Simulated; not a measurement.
# Complex band structure of SrO

SrO (space group P6₃/mmc, No. 194), with a = 4.275 Å and c = 5.156 Å. The states were computed for this cell by PBE. Shown are waves along the normal of the (001) plane, without any component across it: on the right those that travel, on the left how fast the others decay. Energies count from the highest filled level.

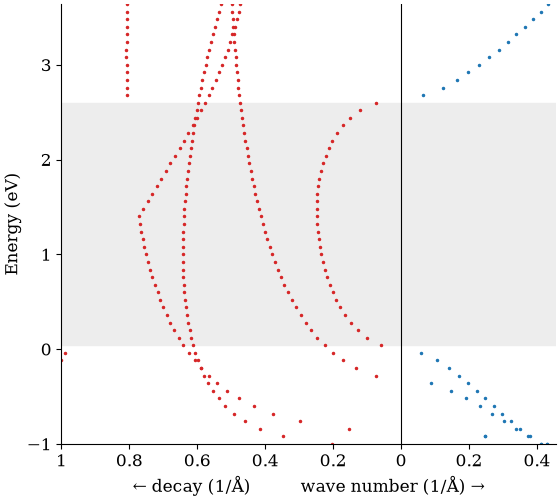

In the shaded range no wave travels along this direction; there every state dies off. The slowest one falls off by a factor e over 4.0 Å where it decays the fastest, 1.4 eV above the lower edge of that range. The chance to tunnel goes with the square of the amplitude: a layer 1.0 nm thick passes of the order of exp(−2 × 0.25 × 10) = 0.007 of the waves at that energy. PBE makes the gap too small as a rule, and with it the decay. This is not the usual form of SrO, which has the space group Fm3̄m.

Run time: 43 s on 2 threads of Arm Neoverse N1, overloaded host (SCF and transmission, PBE, SrO, 4 atoms, k-mesh 6×6×5, cutoff 420 eV).
